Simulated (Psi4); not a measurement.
# SF2 (sulfur difluoride) at TPSS/def2-TZVP

Aim: the vertical singlet–triplet gap of SF2 (sulfur difluoride) at TPSS/def2-TZVP, from 2 runs. Input form: a Python script.

Program for the calculation: Psi4 1.11.

1 further run of the same task is left out (set aside as unsound or not needed).

**Experimental background.**

From NIST CCCBDB, for the gas: dipole moment 1.05 D.

The results are compared with them further down.

## 1. The system as given

SF2: 3 atoms, total charge 0, spin state singlet. As SMILES, `FSF`. The coordinates come from a PBE0-D4/def2-TZVP relaxation.

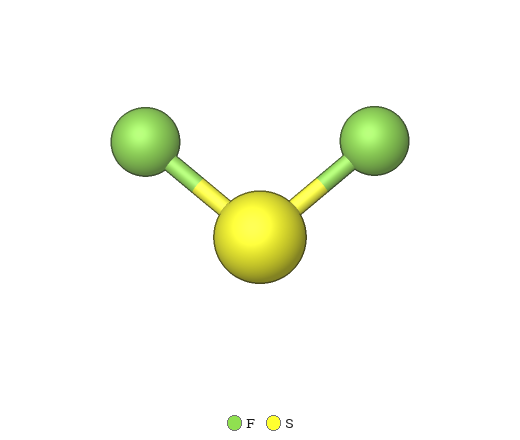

The structure, seen from a chosen angle (fluorine green, sulfur yellow).

## 2. A single-point energy at TPSS/def2-TZVP

calc.py reads:

```python
import psi4

psi4.set_memory('2200 MB')
psi4.set_num_threads(1)
psi4.set_output_file('output.dat', False)

geom = psi4.geometry("""
0 1
F      0.83174406     2.10978473     0.69050593
S     -1.13759623     0.23910705    -0.59573616
F      0.30583328    -2.34887288    -0.09476977
units au
symmetry c1
no_reorient
no_com
""")

psi4.set_options({
    'basis': 'def2-TZVP',
    'puream': True,
    'e_convergence': 1e-09,
    'd_convergence': 1e-08,
    'scf_type': 'pk',
    'dft_radial_points': 99,
    'dft_spherical_points': 590,
})

e_tot = psi4.energy("TPSS")
print(f'total energy {e_tot:.8f} hartree = {e_tot * 27.211386:.5f} eV')
```

On the command line:

```bash
$ python calc.py
```

output.dat, shortened:

```text
[...]
  Running in c1 symmetry.
[...]
  Nuclear repulsion =  113.601141045020313
[...]
  Multiplicity = 1
[...]
  Nalpha       = 17
  Nbeta        = 17
[...]
    Number of basis functions: 99
[...]
   @RKS iter   1:  -597.91271762495137   -8.51442e-02   5.02201e-03 ADIIS/DIIS
[...]
   @RKS iter  11:  -597.96825311197915   -1.13687e-12   6.78207e-10 DIIS
[...]
    Orbital Energies [Eh]
    ---------------------
    Doubly Occupied:
       1A    -88.482604     2A    -24.458060     3A    -24.458057
       4A     -7.851312     5A     -5.836968     6A     -5.832007
       7A     -5.814887     8A     -1.194923     9A     -1.155979
      10A     -0.682111    11A     -0.522028    12A     -0.476390
      13A     -0.455335    14A     -0.406898    15A     -0.397602
      16A     -0.389774    17A     -0.213885
[...]
  @RKS Final Energy:  -597.96825311197915
   => Energetics <=
    Nuclear Repulsion Energy =            113.6011410450203130
    One-Electron Energy =               -1054.0780075975435466
    Two-Electron Energy =                 389.1694034770712847
    DFT Exchange-Correlation Energy =     -46.6607900365271178
    Empirical Dispersion Energy =           0.0000000000000000
    VV10 Nonlocal Energy =                  0.0000000000000000
    Total Energy =                       -597.9682531119791520
[...]
 Multipole Moments:
 ------------------------------------------------------------------------------------
     Multipole            Electronic (a.u.)      Nuclear  (a.u.)        Total (a.u.)
 ------------------------------------------------------------------------------------
 L = 1.  Multiply by 2.5417464519 to convert [e a0] to [Debye]
 Dipole X            :          7.6472281           -7.9633436           -0.3161155
 Dipole Y            :         -1.6074858            1.6739194            0.0664337
 Dipole Z            :          4.0046080           -4.1701531           -0.1655451
 Magnitude           :                                                    0.3629705
[...]
```

Standard output:

```text
total energy -597.96825311 hartree = -16271.54495 eV
```

Wall time 40 s (1 thread of Intel Xeon at 2.50GHz (Skylake/Cascade Lake), shared host); peak memory 0.88 GiB.

## 3. The triplet

f2s.py reads:

```python
import psi4

psi4.set_memory(2200000000)
psi4.set_num_threads(1)
psi4.core.set_output_file('output.dat', False)

geom = psi4.geometry("""
0 3
F
S 1 1.590365
F 2 1.59036 1 98.62365
symmetry c1
no_reorient
no_com
""")

psi4.set_options({
    'basis': 'def2-TZVP',
    'reference': 'uks',
    'puream': True,
    'e_convergence': 1e-09,
    'd_convergence': 1e-08,
    'scf_type': 'pk',
    'dft_radial_points': 99,
    'dft_spherical_points': 590,
    'maxiter': 100,
})

result, w = psi4.energy('TPSS', return_wfn=True)
print(f'total energy {result:.8f} hartree = {result * 27.211386:.5f} eV')
```

On the command line:

```bash
$ python f2s.py
```

output.dat, shortened:

```text
[...]
  Running in c1 symmetry.
[...]
  Nuclear repulsion =  113.601138216877061
[...]
  Multiplicity = 3
[...]
  Nalpha       = 18
  Nbeta        = 16
[...]
    Number of basis functions: 99
[...]
   @UKS iter   1:  -597.81648379931346    1.10895e-02   5.12514e-03 DIIS/ADIIS
[...]
   @UKS iter  12:  -597.87629947622293   -1.36424e-12   3.73982e-09 DIIS
[...]
   @S^2 Observed:                2.004436636E+00
[...]
    Orbital Energies [Eh]
    ---------------------
    Alpha Occupied:
       1A    -88.505766     2A    -24.459830     3A    -24.459827
       4A     -7.869025     5A     -5.848596     6A     -5.847450
       7A     -5.846920     8A     -1.203967     9A     -1.163122
      10A     -0.709258    11A     -0.530891    12A     -0.486692
      13A     -0.482190    14A     -0.423893    15A     -0.400629
      16A     -0.399664    17A     -0.264404    18A     -0.124087
    Alpha Virtual:
      19A     -0.081815    20A      0.209160    21A      0.218163
      22A      0.233062    23A      0.272482    24A      0.281463
      25A      0.286021    26A      0.326188    27A      0.362547
[...]
  @UKS Final Energy:  -597.87629947622293
   => Energetics <=
    Nuclear Repulsion Energy =            113.6011382168770609
    One-Electron Energy =               -1053.7559927232782684
    Two-Electron Energy =                 388.9482054237264492
    DFT Exchange-Correlation Energy =     -46.6696503935481743
    Empirical Dispersion Energy =           0.0000000000000000
    VV10 Nonlocal Energy =                  0.0000000000000000
    Total Energy =                       -597.8762994762229255
[...]
 Multipole Moments:
 ------------------------------------------------------------------------------------
     Multipole            Electronic (a.u.)      Nuclear  (a.u.)        Total (a.u.)
 ------------------------------------------------------------------------------------
 L = 1.  Multiply by 2.5417464519 to convert [e a0] to [Debye]
 Dipole X            :          0.5604328           -0.6890614           -0.1286287
 Dipole Y            :          0.4818368           -0.5924411           -0.1106043
 Dipole Z            :         -0.0000000            0.0000000           -0.0000000
 Magnitude           :                                                    0.1696427
[...]
```

The script printed:

```text
total energy -597.87629948 hartree = -16269.04277 eV
```

Wall time 61 s (1 thread of Intel Xeon at 2.50GHz (Skylake/Cascade Lake), shared host); peak memory 0.88 GiB.

## 4. Outcome

At TPSS/def2-TZVP:

```
                                        quantity          value
                           singlet: total energy  -597.96825 Eh
                          singlet: dipole moment         0.92 D
                            singlet: HOMO energy       -5.82 eV
                            singlet: LUMO energy       -2.61 eV
                          singlet: HOMO–LUMO gap        3.21 eV
                           triplet: total energy  -597.87630 Eh
                          triplet: dipole moment         0.43 D
     triplet: HOMO energy (highest over α and β)       -3.38 eV
                                   triplet: ⟨S²⟩          2.004
vertical energy of the triplet above the singlet       2.502 eV
```

What this shows: At this shape the triplet lies 2.50 eV (241 kJ/mol) above the singlet. At TPSS/def2-TZVP: Experiment gives 1.05 D for the dipole moment (NIST CCCBDB), so the computed value is 0.13 D (12 %) too low.
